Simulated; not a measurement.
# Field-gradient calculation of GaP

The run: field-gradient calculation of GaP (F-43m, 2 atoms in the cell). Method and program: DFT, PBEsol, plane waves, PAW, no spin polarisation.

The structure derives from an entry of the Crystallography Open Database.

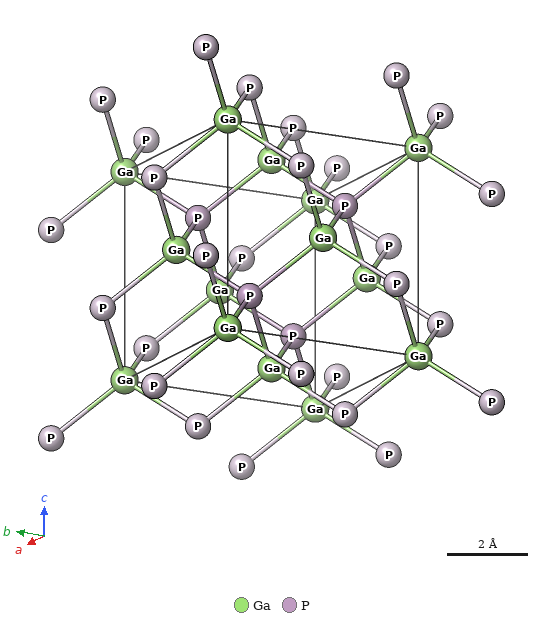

*The structure as given in the input (ball-and-stick view of the cell 4 times as large as that of the calculation, set on its symmetry axes, seen at an oblique angle; neighbours outside the cell are drawn fainter).*

Input file:
```yaml
crystal:
  lattice:
    - [0.0, 2.72525, 2.72525]
    - [2.72525, 0.0, 2.72525]
    - [2.72525, 2.72525, 0.0]
  atoms:
    - { symbol: Ga, position: [0.0, 0.0, 0.0] }
    - { symbol: P, position: [0.25, 0.25, 0.25] }
kpoints:
  mp_grid: { grid: [14, 14, 14] }
scf:
  occupations: { method: fermi_dirac, width: 0.02 }
hamiltonian:
  xc: pbesol
  pseudopotentials: { kind: paw }
output:
  forces: true
  stress: true
  populations: true
  efg: { quadrupole_moments_barn: { Ga: 0.107 }, contact_densities: true }
  write_density: true
  write_potential: true
  elf: true
  volumetric_format: npy
basis:
  ecutrho_ratio: 8
```

Launched with:
```bash
dft run input.yaml --threads 1 --pin off --max-ram 3072MiB --backend cpu --events-out ev --progress --plain --runs-dir out
```

The program's output:
```
Engine: dft, x86_64-unknown-linux-gnu
Pseudopotentials: kind: paw
Pseudopotential: Ga, paw, valence charge 13, recommended cutoff 420 eV (normal), Ga.paw
Pseudopotential: P, paw, valence charge 5, recommended cutoff 420 eV (normal), P.paw
Functional definition: PBEsol
  exchange = pbesol_x
  correlation = pbesol_c
Crystal: 2 atoms, lattice volume = 40.481 Å³
Basis set: ecut = 420 eV, 749 PW (Γ), exchange–correlation on 80×80×80 points (8 copies of the dense FFT grid, shifted against one another)
Bands: 13, of which v1, the nominal top of the filled ones, is band 9 counted from 1 (8 counted from 0)
Symmetry: 24 space group operations
Space group: F-43m (ITA 216), of the structure as read, at distance tolerance 3.4e-5 Å
k-points: 104 of 2744 (time reversal used)
Non-local potential: Ga, projectors of the file, l = 0: 2, l = 1: 2, l = 2: 3, l = 3: 1
Non-local potential: P, projectors of the file, l = 0: 2, l = 1: 2, l = 2: 2
PAW form: soft (Blöchl's): semilocal exchange-correlation on the pseudo side does not see the compensation charge
PAW frozen core: Ga, regenerated for the run's functional, and the local potential with it (the file was generated under x = pbe(κ = 0.804, μ = 0.2195149727645171), c = pbe(β = 0.06672455060314922))
PAW frozen core: P, regenerated for the run's functional, and the local potential with it (the file was generated under x = pbe(κ = 0.804, μ = 0.2195149727645171), c = pbe(β = 0.06672455060314922))
PAW one-centre angular grid: Ga, 590 points (default); XC on 64 Gauss nodes
PAW one-centre angular grid: P, 110 points (default); XC on 64 Gauss nodes
Initial density: superposition of atomic densities (neutral atoms: chi_scale 0, normalization atom), corrected by the library's trained network
Initial wavefunctions: pseudopotential atomic-orbital guess
Functional: x = pbesol(κ = 0.804, μ = 0.12345679012345678), c = pbesol(β = 0.046)
SCF iter   1: F=—  HF=-4484.062197 eV  |F-HF|=—  |Δ(HF+E_count)|=         —  Δρ=4.55e-3  dr2=1.36e-2  ethr=1.77e-3  ⟨swp⟩=6.5  Hψ=9266  notcnv=0
preconditioner: auto → none  [insulator: Δε(μ)=1.405 eV  Ē_g=15.433 eV  σ=0.020 eV  W_gap=1.00  n_scr=14 (ndim 8)  ℏωp=24.8 eV  f_vac=0.012  D(μ)=0.00/eV (n_scr^D=0)  ε∞_Penn≈3.6]
SCF iter   2: F=—  HF=-4484.057187 eV  |F-HF|=—  |Δ(HF+E_count)|=   5.01e-3  Δρ=1.72e-3  dr2=9.67e-4  ethr=7.56e-5  ⟨swp⟩=3.1  Hψ=3093  notcnv=0
SCF iter   3: F=—  HF=-4484.057027 eV  |F-HF|=—  |Δ(HF+E_count)|=   1.61e-4  Δρ=5.16e-4  dr2=1.22e-4  ethr=5.37e-6  ⟨swp⟩=2.0  Hψ=2704  notcnv=0
SCF iter   4: F=—  HF=-4484.057000 eV  |F-HF|=—  |Δ(HF+E_count)|=   2.68e-5  Δρ=2.55e-4  dr2=1.81e-5  ethr=6.76e-7  ⟨swp⟩=2.0  Hψ=2288  notcnv=0
SCF iter   5: F=—  HF=-4484.057010 eV  |F-HF|=—  |Δ(HF+E_count)|=   1.01e-5  Δρ=3.84e-5  dr2=3.24e-7  ethr=1.01e-7  ⟨swp⟩=2.0  Hψ=1683  notcnv=0
SCF iter   6: F=-4484.057010 eV  HF=-4484.057010 eV  |F-HF|=1.24e-8  |Δ(HF+E_count)|=   3.59e-7  Δρ=7.68e-6  dr2=1.34e-8  ethr=5.56e-10  ⟨swp⟩=11.0  Hψ=10417  notcnv=0
SCF 1 converged in 6 iterations: F = -4484.057010 eV  dr2 = 1.34e-8
  greatest PAW one-centre occupation: 0.994 electrons in one spin orbital (limit 2), on the Ga atom at site 0 (counted from 0), in its partial waves of l = 2
```

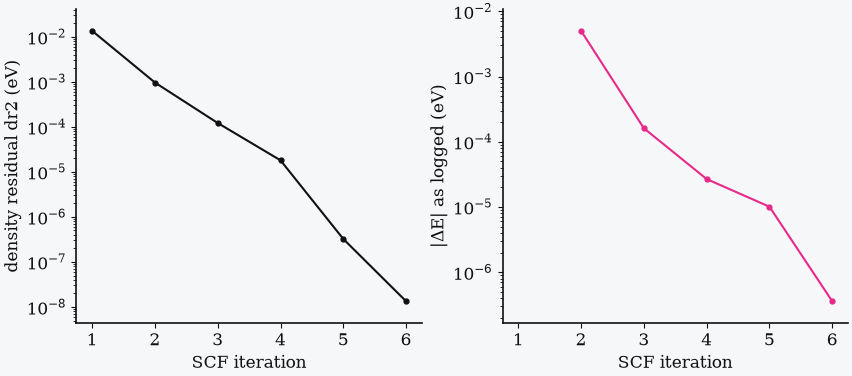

*Convergence of the self-consistent field: density residual dr2 and size of the energy change against the SCF iteration.*

The residual falls at every step.

```
SCF converged after 6 iterations
Free energy (F): -4484.057010 eV
Harris-Foulkes:  -4484.057010 eV  (|F-HF|=1.24e-8)
Internal energy: -4484.057010 eV  (E = F + TS)
E sigma→0 (E₀):  -4484.057010 eV
Fermi energy:    7.720080 eV
--- Per-component energies (eV) ---
  E_band       = -60.323367
  E_kinetic    = 186.072579
  E_local      = -2201.741287  (includes V_loc(G=0)·N_el)
  E_nonlocal   = 460.082817
  E_hartree    = 1016.575768
  E_xc         = -129.648962
  E_vxc        = -118.981741  (∫ρ·V_xc dr)
  E_paw        = -2503.662055  (= ΣΔE_a)
  E_vpaw       = -418.903576  (= ΣTr[D̂ρ^β])
  E_aug_tail   = -0.000001  (compensation charges beyond the density's cutoff)
  E_ewald      = -1312.644944
  E_core_change = 0.909074  (= ΣΔE_core)
  E_smearing   = -0.000000  (= −TS)
  E_closure    = 0.000000  (closes the sum)
  Σ components = -4484.057010   (vs F -4484.057010, Δ=0.00e0)
--- Forces (eV/Å), atoms counted from 1 ---
  atom   1  Ga     0.00000000    -0.00000000     0.00000000
  atom   2  P     -0.00000000     0.00000000     0.00000000
  max |Σ_I F_I| component: 1.11e-16 eV/Å
--- Stress (GPa, compression-positive) ---
       -0.550679      -0.000000      -0.000000
        0.000000      -0.550679       0.000000
       -0.000000       0.000000      -0.550679
  P = ⅓ Tr σ = -0.5507 GPa (-5.507 kbar)
--- PAW observables at the nuclei: V_zz in 10²¹ V/m², potentials from the cell's mean, atoms counted from 1 ---
  atom   1  Ga V_zz =    +0.000000   η = 0.0000   by run symmetry: forbidden   C_q = +0.0000 MHz
            electrostatic potential = -4130.128210 V   contact ρ = 187045.538385 e/Å³
  atom   2  P  V_zz =    -0.000000   η = 0.0000   by run symmetry: forbidden
            electrostatic potential = -1494.360844 V   contact ρ = 15961.717743 e/Å³
--- Band table (eV; the first three rows and the last of 104) ---
  k-point 0: bands = ["-7.5590", "-7.5590", "-7.5590", "-7.4589", "-7.4589", "-5.5264", "6.9933", "6.9933", "6.9933", "8.7376", "10.8124", "10.8124", "10.8124"]
  k-point 1: bands = ["-7.5638", "-7.5574", "-7.5574", "-7.4590", "-7.4590", "-5.4595", "6.2707", "6.9093", "6.9093", "9.1655", "10.9394", "10.9408", "10.9408"]
  k-point 2: bands = ["-7.5766", "-7.5530", "-7.5530", "-7.4589", "-7.4589", "-5.2619", "5.0148", "6.7004", "6.7004", "9.3700", "11.2506", "11.2506", "11.6026"]
  k-point 103: bands = ["-7.6584", "-7.5189", "-7.4988", "-7.4756", "-7.4491", "-2.4401", "0.3890", "3.4064", "3.5492", "11.2215", "11.4307", "13.4167", "13.4365"]
--- Löwdin populations: 2 sites ---
  site symbol       q [e]
     0     Ga     12.9772
     1      P      4.9732
  spilling = 0.002759 (of n_electrons = 18.000000)
```

File populations.tsv:
```
# site	symbol	l	j	q
# orbitals = lowdin
# n_electrons = 18.000000
# spilling = 0.002759
0	Ga	0_4S	-	1.088250
0	Ga	1_4P	-	1.905365
0	Ga	2_3D	-	9.983570
1	P	0_3S	-	1.325074
1	P	1_3P	-	3.648084
```

File rho_z.tsv:
```
# z_ang	rho[e/angstrom^3]
# format = dft-planar-average/11
# lattice	0.000000000	2.725250000	2.725250000
# lattice	2.725250000	0.000000000	2.725250000
# lattice	2.725250000	2.725250000	0.000000000
# sites	2
# site	31	0.000000000	0.000000000	0.000000000
# site	15	1.362625000	1.362625000	1.362625000
0.000000	1.501628e0
0.096352	1.446812e0
0.192704	1.267266e0
0.289056	1.031505e0
0.385409	8.074694e-1
0.481761	6.332751e-1
0.578113	5.143997e-1
0.674465	4.379076e-1
0.770817	3.874850e-1
0.867169	3.511685e-1
0.963521	3.225119e-1
1.059874	2.988507e-1
1.156226	2.792674e-1
1.252578	2.631911e-1
1.348930	2.497037e-1
1.445282	2.374714e-1
1.541634	2.251134e-1
1.637986	2.116553e-1
1.734338	1.968205e-1
1.830691	1.810511e-1
1.927043	1.652502e-1
2.023395	1.504161e-1
2.119747	1.373696e-1
2.216099	1.266388e-1
2.312451	1.184923e-1
2.408803	1.130555e-1
2.505156	1.104480e-1
2.601508	1.109340e-1
2.697860	1.150074e-1
2.794212	1.234073e-1
2.890564	1.372505e-1
2.986916	1.585144e-1
3.083268	1.911445e-1
3.179621	2.428848e-1
3.275973	3.268893e-1
3.372325	4.604137e-1
3.468677	6.568912e-1
3.565029	9.106814e-1
3.661381	1.182698e0
3.757733	1.403272e0
```

File v_z.tsv:
```
# z_ang	v_es[eV]	v_tot[eV]
# format = dft-planar-average/11
# xc	pbesol
# density_cutoff_ev	3360
# datasets	Ga=:simpson_from_first_knot:soft:shift=-1252651	P=:simpson_from_first_knot:soft:shift=-560312
# lattice	0.000000000	2.725250000	2.725250000
# lattice	2.725250000	0.000000000	2.725250000
# lattice	2.725250000	2.725250000	0.000000000
# sites	2
# site	31	0.000000000	0.000000000	0.000000000
# site	15	1.362625000	1.362625000	1.362625000
0.000000	1.298376e0	-1.011838e1
0.096352	5.541497e-1	-1.106774e1
0.192704	-2.848077e-1	-1.205580e1
0.289056	-1.164546e0	-1.302831e1
0.385409	-2.006570e0	-1.391159e1
0.481761	-2.727152e0	-1.462803e1
0.578113	-3.252825e0	-1.510586e1
0.674465	-3.530116e0	-1.529153e1
0.770817	-3.530905e0	-1.515729e1
0.867169	-3.255487e0	-1.470399e1
0.963521	-2.732311e0	-1.396121e1
1.059874	-2.010578e0	-1.297801e1
1.156226	-1.141861e0	-1.180835e1
1.252578	-1.566448e-1	-1.049479e1
1.348930	9.448292e-1	-9.055104e0
1.445282	2.163881e0	-7.502371e0
1.541634	3.464232e0	-5.880824e0
1.637986	4.777421e0	-4.258548e0
1.734338	6.020686e0	-2.714857e0
1.830691	7.113886e0	-1.332546e0
1.927043	7.999594e0	-1.768682e-1
2.023395	8.658024e0	7.239628e-1
2.119747	9.108869e0	1.381385e0
2.216099	9.392222e0	1.829499e0
2.312451	9.538585e0	2.095226e0
2.408803	9.555931e0	2.183089e0
2.505156	9.446045e0	2.093937e0
2.601508	9.202089e0	1.824536e0
2.697860	8.802065e0	1.354920e0
2.794212	8.243175e0	6.744294e-1
2.890564	7.562623e0	-1.962375e-1
2.986916	6.821921e0	-1.208109e0
3.083268	6.079384e0	-2.299775e0
3.179621	5.373223e0	-3.413431e0
3.275973	4.718643e0	-4.505706e0
3.372325	4.114342e0	-5.551363e0
3.468677	3.550236e0	-6.540979e0
3.565029	3.014605e0	-7.473000e0
3.661381	2.489486e0	-8.355969e0
3.757733	1.934149e0	-9.222949e0
```

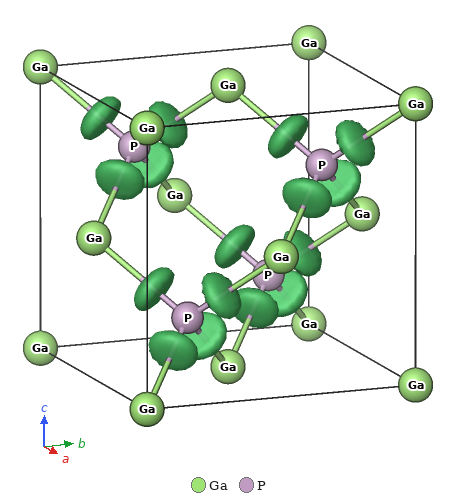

*Isosurface of the ELF at 0.85 (green), seen slightly off an axis. Core shells and regions of very low density are left out. Sticks mark near contacts. The outline is the cell set on symmetry axes.*

Profiles from the grid: Ga–P (2.36 Å): the ELF is about 0.75 at the midpoint. Core electrons are frozen (PAW), so the fields are smoothed inside the atomic spheres.

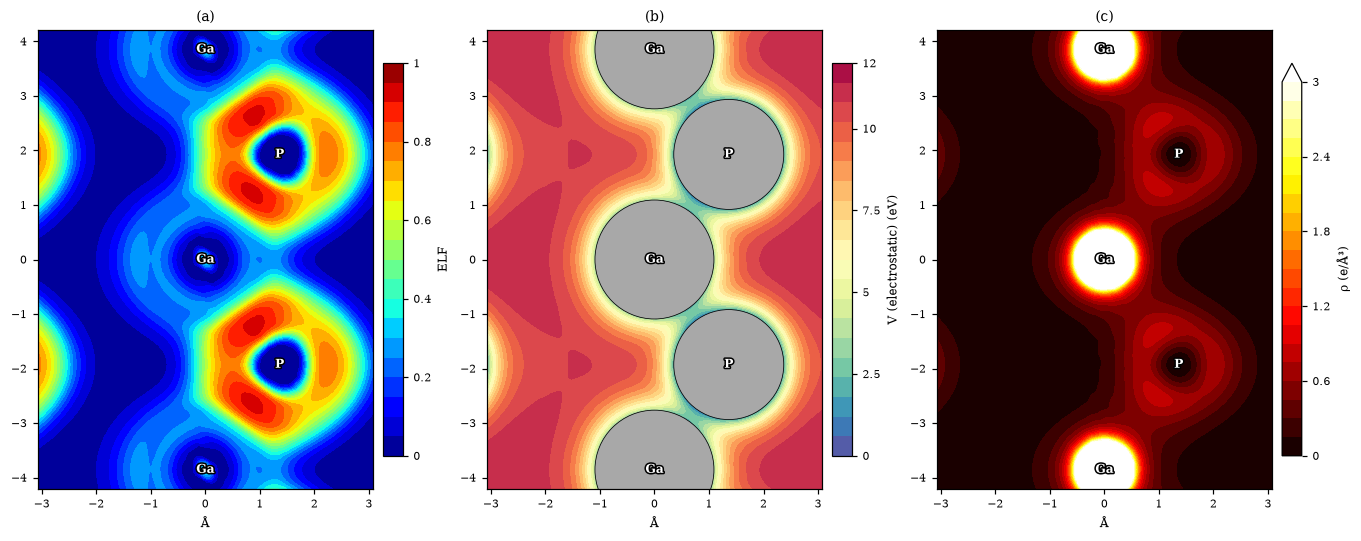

*(a) electron localisation function; (b) electrostatic potential (local pseudopotential plus Hartree) felt by an electron; (c) valence pseudo-density on the (011) plane of the conventional cell. Grey discs, where drawn, cover atomic cores.*

Ga–P (2.36 Å): the density is about 0.55 e/Å³ at the midpoint; the ELF is about 0.75 at the midpoint. Away from the nuclei the density in this plane falls to 0.02 e/Å³ at its lowest. Outside the cores the potential energy rises away from the atoms and is highest about 2.4 Å from the nearest atoms; outside the discs it spans about 11 eV, and its zero is arbitrary.

Results in brief:

```tsv
quantity	value
outcome	converged
space group (tolerance 0.01 Å)	F-43m (216)
electrons treated	18
free energy	−4484.0570 eV
Fermi energy	7.720 eV
gap on the k-point mesh	1.47 eV
pressure	−0.55 GPa
field gradient V_zz (10²¹ V/m²)	zero at all sites
largest force (length of the vector)	under 0.001 eV/Å
hardware	1 thread of Intel Xeon (Sapphire Rapids), 64 GiB of memory available, shared host
wall time	8.4 s
peak memory	0.49 GiB
```

Notes:

Settings chosen away from the usual ones: basis.ecutrho_ratio = 8, hamiltonian.xc = "pbesol".
